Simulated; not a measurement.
# C3H4O2: single points with varied inputs

How do the results and run time of C3H4O2 respond when the settings are drawn wide?

Method: the settings change from run to run; program: unnamed code, Gaussian basis.

**1. The molecule**

The structure was relaxed beforehand with PBE0-D4 in a triple-zeta def2 set.

SMILES `OC#CCO`, 9 atoms, charge 0, spin multiplicity 1.

Atoms are counted from 1 here; the program's logs count them from 0.

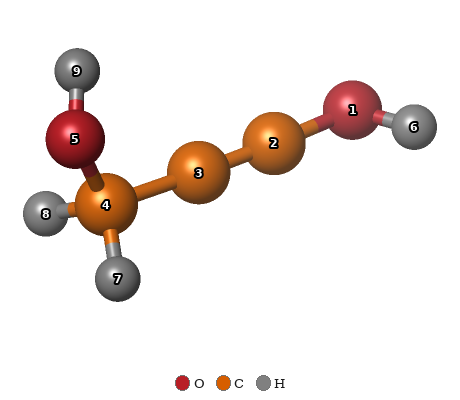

The geometry (oxygen red, carbon orange, hydrogen grey); atoms are numbered from 1 in the order of the file.

**2. BHLYP/def2-SVP**

Options: D3(BJ) with three-body dispersion, high accuracy, the search for lower states set to light.

File in.yaml:

```yaml
crystal:
  periodic: [false, false, false]
  atoms:
    - {symbol: O, position_ang: [1.380706, 2.217400, -0.850125]}
    - {symbol: C, position_ang: [0.833657, 1.125342, -0.397536]}
    - {symbol: C, position_ang: [0.340268, 0.089769, -0.043000]}
    - {symbol: C, position_ang: [-0.291618, -1.158952, 0.359652]}
    - {symbol: O, position_ang: [-1.703537, -1.099241, 0.411266]}
    - {symbol: H, position_ang: [1.459697, 2.867586, -0.142063]}
    - {symbol: H, position_ang: [0.033535, -1.435778, 1.365715]}
    - {symbol: H, position_ang: [0.043449, -1.958349, -0.316050]}
    - {symbol: H, position_ang: [-2.007655, -0.693877, -0.405159]}
basis:
  gaussian: {orbitals: def2-SVP}
hamiltonian: {xc: {name: BHLYP}, dispersion: d3bjatm}
accuracy: high
scf: {lower_state_search: light}
output: {forces: true}
```

Launch:

```console
> dft run in.yaml --threads 2 --pin off --events-out ev --progress --plain --max-ram 4352MiB
```

The log of the run, shortened:

```text
Functional definition: BHLYP
  name "BHLYP"
  cite "Becke, J. Chem. Phys. 98, 1372 (1993) doi:10.1063/1.464304"
  cite "Becke, Phys. Rev. A 38, 3098 (1988) doi:10.1103/PhysRevA.38.3098"
  cite "Lee, Yang & Parr, Phys. Rev. B 37, 785 (1988) doi:10.1103/PhysRevB.37.785"
[...]
2063 factors; integrals over basis functions are off by at most 4.0e-9 eV
[...]
mean field -7257.84671880 eV, -266.7209473708 hartree, gradient 1.1e-8 eV, S^2 0.000000; 0 other end points of the search recorded, 0 dependent functions left out
[...]
reference -7257.84674437 eV, -266.7209483104 hartree; 19, 19 occupied and 71, 71 virtual orbitals, 2063 factors
Total energy: -7258.02591208 eV, -266.7275326021 hartree
Atom 0 at     1.380706     2.217400    -0.850125 Å, force    -0.057684     0.057827     0.385932 eV/Å
Atom 1 at     0.833657     1.125342    -0.397536 Å, force    -0.042523    -0.081915    -0.106601 eV/Å
Atom 2 at     0.340268     0.089769    -0.043000 Å, force     0.208981     0.409903    -0.063320 eV/Å
Atom 3 at    -0.291618    -1.158952     0.359652 Å, force    -0.620173    -0.176948     0.088742 eV/Å
Atom 4 at    -1.703537    -1.099241     0.411266 Å, force     0.394753     0.178452    -0.334642 eV/Å
Atom 5 at     1.459697     2.867586    -0.142063 Å, force    -0.022758    -0.221008    -0.254983 eV/Å
Atom 6 at     0.033535    -1.435778     1.365715 Å, force     0.042615    -0.010387    -0.021043 eV/Å
Atom 7 at     0.043449    -1.958349    -0.316050 Å, force     0.016650     0.011915     0.019696 eV/Å
Atom 8 at    -2.007655    -0.693877    -0.405159 Å, force     0.080139    -0.167840     0.286219 eV/Å
Dipole moment:     0.217168     0.346952     0.009272 e Å
```

Wall time 5.5 s (2 threads of Arm Neoverse V1, shared host).

Largest force 0.651 eV/Å, dipole 1.97 D.

**3. PBE-QIDH/6-31G***

This run has the search for lower states set to light.

in.yaml, as its differences from that of step 2:

```diff
@@ -13,5 +13,4 @@
 basis:
-  gaussian: {orbitals: def2-SVP}
-hamiltonian: {xc: {name: BHLYP}, dispersion: d3bjatm}
-accuracy: high
+  gaussian: {orbitals: "6-31G*"}
+hamiltonian: {xc: {name: PBE-QIDH}}
 scf: {lower_state_search: light}
```

Same command.

The log of the run, shortened:

```text
Functional definition: PBE-QIDH
  name "PBE-QIDH"
  cite "Brémond, Sancho-García, Pérez-Jiménez & Adamo, J. Chem. Phys. 141, 031101 (2014) doi:10.1063/1.4890314"
  cite "Perdew, Burke & Ernzerhof, Phys. Rev. Lett. 77, 3865 (1996) doi:10.1103/PhysRevLett.77.3865"
[...]
814 factors; integrals over basis functions are off by at most 5.8e-4 eV
[...]
mean field -7248.17896375 eV, -266.3656639256 hartree, gradient 5.2e-6 eV, S^2 0.000000; 0 other end points of the search recorded, 0 dependent functions left out
5 core orbitals not correlated: weight in the atoms' cores, before any rotation towards them, 1.000 or more for the frozen orbitals, at most 0.000 for the correlated occupied ones
reference -7248.17896992 eV, -266.3656641525 hartree; 14, 14 occupied and 64, 64 virtual orbitals, 814 factors
second order -22.48794259 eV of doubles, -0.00000000 eV of singles
[...]
Total energy: -7255.67495078 eV, -266.6411363682 hartree
Atom 0 at     1.380706     2.217400    -0.850125 Å, force     0.173918     0.323000    -0.162571 eV/Å
Atom 1 at     0.833657     1.125342    -0.397536 Å, force     0.093750     0.217751    -0.054618 eV/Å
Atom 2 at     0.340268     0.089769    -0.043000 Å, force    -0.225000    -0.375248     0.145163 eV/Å
Atom 3 at    -0.291618    -1.158952     0.359652 Å, force    -0.077208    -0.246075     0.031839 eV/Å
Atom 4 at    -1.703537    -1.099241     0.411266 Å, force     0.138459     0.003744     0.118756 eV/Å
Atom 5 at     1.459697     2.867586    -0.142063 Å, force    -0.012198    -0.009130     0.027713 eV/Å
Atom 6 at     0.033535    -1.435778     1.365715 Å, force    -0.076076     0.012307    -0.108428 eV/Å
Atom 7 at     0.043449    -1.958349    -0.316050 Å, force    -0.044881     0.071022     0.074881 eV/Å
Atom 8 at    -2.007655    -0.693877    -0.405159 Å, force     0.029235     0.002630    -0.072735 eV/Å
Dipole moment:     0.213366     0.352213     0.011825 e Å
```

It took 3.9 s on 2 threads of Arm Neoverse V1, shared host.

Largest force 0.461 eV/Å, dipole 1.98 D.

**4. B97M-V/def2-TZVP**

Options: a point charge of 0.50 e beside it.

in.yaml, as its differences from that of step 3:

```diff
@@ -13,5 +13,4 @@
 basis:
-  gaussian: {orbitals: "6-31G*"}
-hamiltonian: {xc: {name: PBE-QIDH}}
-scf: {lower_state_search: light}
+  gaussian: {orbitals: def2-TZVP, point_charges: [{charge: 0.50, position_ang: [4.983, 0.816, -0.582]}]}
+hamiltonian: {xc: {name: B97M-V}}
 output: {forces: true}
```

Launched as before.

The log of the run:

```text
Functional definition: B97M-V
  name "B97M-V"
  cite "Mardirossian & Head-Gordon, J. Chem. Phys. 142, 074111 (2015) doi:10.1063/1.4907719"
  cite "Becke, J. Chem. Phys. 107, 8554 (1997) doi:10.1063/1.475007"
  cite "Vydrov & Van Voorhis, J. Chem. Phys. 133, 244103 (2010) doi:10.1063/1.3521275"
  # Of w^i u^j: cxij and so on, Table III.
  parameter cx00 = 1.000
  parameter cx01 = 1.308
  parameter cx02 = 1.901
  parameter cx10 = 0.416
  parameter cx11 = 3.070
  parameter css00 = 1.000
  parameter css02 = -1.855
  parameter css10 = -5.668
  parameter css32 = -20.497
  parameter css42 = -20.364
  parameter cos00 = 1.000
  parameter cos01 = 1.573
  parameter cos03 = -6.298
  parameter cos10 = 2.535
  parameter cos32 = -6.427
  parameter b = 6.0
  parameter c = 0.01
  gx(w, u) = cx00 + cx01*u + cx02*u^2 + (cx10 + cx11*u)*w
  gss(w, u) = css00 + css02*u^2 + css10*w + (css32*w^3 + css42*w^4)*u^2
  gos(w, u) = cos00 + cos01*u + cos03*u^3 + cos10*w + cos32*w^3*u^2
  exchange = spin_sum(e_x_unif_s*gx(b97_w, b97_u_x))
  correlation = spin_sum(e_c_pw_mod_same_spin*gss(b97_w, b97_u_same))
      + integral(e_c_pw_mod_opposite_spin*gos(b97_w_opposite, b97_u_opposite)) + vv10(b, c)
1018 factors; their error is unknown
mean field evaluation 1: about -7260.3598 eV, gradient 6.6e1 eV
mean field evaluation 2: about -7253.0046 eV, gradient 8.8e1 eV
mean field evaluation 4: about -7269.0719 eV, gradient 8.1e0 eV
mean field evaluation 8: about -7269.2189 eV, gradient 2.2e-1 eV
mean field evaluation 16: about -7269.1925 eV, gradient 1.0e-2 eV
mean field -7269.19254834 eV, -267.1378989159 hartree, gradient 5.3e-5 eV, S^2 0.000000; 0 other end points of the search recorded, 0 dependent functions left out
the calculation of the forces begins
reference -7269.19260024 eV, -267.1379008232 hartree; 19, 19 occupied and 160, 160 virtual orbitals, 1018 factors
Total energy: -7269.19260024 eV, -267.1379008232 hartree
Atom 0 at     1.380706     2.217400    -0.850125 Å, force     0.234919     0.148345    -0.052190 eV/Å
Atom 1 at     0.833657     1.125342    -0.397536 Å, force    -0.182077    -0.279196     0.176262 eV/Å
Atom 2 at     0.340268     0.089769    -0.043000 Å, force     0.098014     0.017647    -0.023049 eV/Å
Atom 3 at    -0.291618    -1.158952     0.359652 Å, force     0.127781    -0.007532    -0.028693 eV/Å
Atom 4 at    -1.703537    -1.099241     0.411266 Å, force     0.009759     0.049174     0.026804 eV/Å
Atom 5 at     1.459697     2.867586    -0.142063 Å, force    -0.150848    -0.003861    -0.023671 eV/Å
Atom 6 at     0.033535    -1.435778     1.365715 Å, force    -0.084771     0.029741    -0.167451 eV/Å
Atom 7 at     0.043449    -1.958349    -0.316050 Å, force    -0.029383     0.100116     0.097283 eV/Å
Atom 8 at    -2.007655    -0.693877    -0.405159 Å, force     0.019443    -0.034226     0.016736 eV/Å
Dipole moment:     0.093115     0.313283     0.016873 e Å
```

Run time: 11 s. Hardware: 2 threads of Arm Neoverse V1, shared host.

Largest force 0.377 eV/Å, dipole 1.57 D.

**5. MP2/aug-pcseg-2**

in.yaml, as its differences from that of step 4:

```diff
@@ -13,4 +13,5 @@
 basis:
-  gaussian: {orbitals: def2-TZVP, point_charges: [{charge: 0.50, position_ang: [4.983, 0.816, -0.582]}]}
-hamiltonian: {xc: {name: B97M-V}}
+  gaussian: {orbitals: aug-pcseg-2}
+hamiltonian: {xc: {name: HF}}
+correlation: {method: mp2}
 output: {forces: true}
```

The command is unchanged.

The log of the run, shortened:

```text
Functional definition: HF
  name "HF"
  cite "Fock, Z. Phys. 61, 126 (1930) doi:10.1007/BF01340294"
  parent pbe
[...]
1991 factors; integrals over basis functions are off by at most 8.5e-4 eV
[...]
mean field -7229.03366887 eV, -265.6620873158 hartree, gradient 1.2e-6 eV, S^2 0.000000; 0 other end points of the search recorded, 0 dependent functions left out
5 core orbitals not correlated: weight in the atoms' cores, before any rotation towards them, 1.000 or more for the frozen orbitals, at most 0.000 for the correlated occupied ones
reference -7229.03366887 eV, -265.6620873158 hartree; 14, 14 occupied and 303, 303 virtual orbitals, 1991 factors
second order -25.58754846 eV of doubles, -0.00000000 eV of singles
[...]
Total energy: -7254.62121732 eV, -266.6024123778 hartree
Atom 0 at     1.380706     2.217400    -0.850125 Å, force     0.265662     0.548430    -0.181867 eV/Å
Atom 1 at     0.833657     1.125342    -0.397536 Å, force     0.191249     0.460431    -0.090562 eV/Å
Atom 2 at     0.340268     0.089769    -0.043000 Å, force    -0.407672    -0.790439     0.272898 eV/Å
Atom 3 at    -0.291618    -1.158952     0.359652 Å, force     0.449110    -0.373534     0.070848 eV/Å
Atom 4 at    -1.703537    -1.099241     0.411266 Å, force    -0.300805     0.043253    -0.004174 eV/Å
Atom 5 at     1.459697     2.867586    -0.142063 Å, force    -0.016174    -0.064248    -0.041122 eV/Å
Atom 6 at     0.033535    -1.435778     1.365715 Å, force    -0.086917     0.047526    -0.169555 eV/Å
Atom 7 at     0.043449    -1.958349    -0.316050 Å, force    -0.096163     0.139628     0.130630 eV/Å
Atom 8 at    -2.007655    -0.693877    -0.405159 Å, force     0.001710    -0.011048     0.012905 eV/Å
Dipole moment:     0.223944     0.319350     0.001121 e Å
```

Run time: 36 s. Hardware: 2 threads of Arm Neoverse V1, shared host; peak memory 1.3 GiB.

Largest force 0.930 eV/Å, dipole 1.87 D.

**6. B97M-V/def2-mTZVPP**

Set apart from the defaults: a grid of angular degree 11, a point charge of 0.50 e beside it, high accuracy.

in.yaml, as its differences from that of step 5:

```diff
@@ -13,5 +13,5 @@
 basis:
-  gaussian: {orbitals: aug-pcseg-2}
-hamiltonian: {xc: {name: HF}}
-correlation: {method: mp2}
+  gaussian: {orbitals: def2-mTZVPP, final_grid: {core_spheres: 5, valence_spheres: 4, degree: 11}, point_charges: [{charge: 0.50, position_ang: [4.245, -0.496, -0.914]}]}
+hamiltonian: {xc: {name: B97M-V}}
+accuracy: high
 output: {forces: true}
```

Same command.

The log of the run, shortened:

```text
Functional definition: B97M-V
  name "B97M-V"
  cite "Mardirossian & Head-Gordon, J. Chem. Phys. 142, 074111 (2015) doi:10.1063/1.4907719"
  cite "Becke, J. Chem. Phys. 107, 8554 (1997) doi:10.1063/1.475007"
  cite "Vydrov & Van Voorhis, J. Chem. Phys. 133, 244103 (2010) doi:10.1063/1.3521275"
  # Of w^i u^j: cxij and so on, Table III.
[...]
  gx(w, u) = cx00 + cx01*u + cx02*u^2 + (cx10 + cx11*u)*w
  gss(w, u) = css00 + css02*u^2 + css10*w + (css32*w^3 + css42*w^4)*u^2
  gos(w, u) = cos00 + cos01*u + cos03*u^3 + cos10*w + cos32*w^3*u^2
[...]
      + integral(e_c_pw_mod_opposite_spin*gos(b97_w_opposite, b97_u_opposite)) + vv10(b, c)
2548 factors; integrals over basis functions are off by at most 1.3e-8 eV
[...]
mean field -7268.91956888 eV, -267.1278671058 hartree, gradient 3.9e-8 eV, S^2 0.000000; 0 other end points of the search recorded, 0 dependent functions left out
[...]
Total energy: -7268.91957425 eV, -267.1278673029 hartree
Atom 0 at     1.380706     2.217400    -0.850125 Å, force     0.055838     0.020922    -0.088219 eV/Å
Atom 1 at     0.833657     1.125342    -0.397536 Å, force    -0.124316    -0.040006     0.125719 eV/Å
Atom 2 at     0.340268     0.089769    -0.043000 Å, force     0.141708    -0.168977     0.038737 eV/Å
Atom 3 at    -0.291618    -1.158952     0.359652 Å, force     0.475490    -0.107800     0.085033 eV/Å
Atom 4 at    -1.703537    -1.099241     0.411266 Å, force     0.018310     0.066451     0.017019 eV/Å
Atom 5 at     1.459697     2.867586    -0.142063 Å, force    -0.021746     0.043508     0.025874 eV/Å
Atom 6 at     0.033535    -1.435778     1.365715 Å, force    -0.178127     0.095857    -0.261937 eV/Å
Atom 7 at     0.043449    -1.958349    -0.316050 Å, force    -0.206302     0.131232     0.124136 eV/Å
Atom 8 at    -2.007655    -0.693877    -0.405159 Å, force    -0.090154    -0.058632    -0.064853 eV/Å
Dipole moment:     0.096206     0.346817     0.021771 e Å
```

It took 39 s on 2 threads of Arm Neoverse V1, shared host.

Largest force 0.495 eV/Å, dipole 1.73 D.

[end of part 1 of 2]
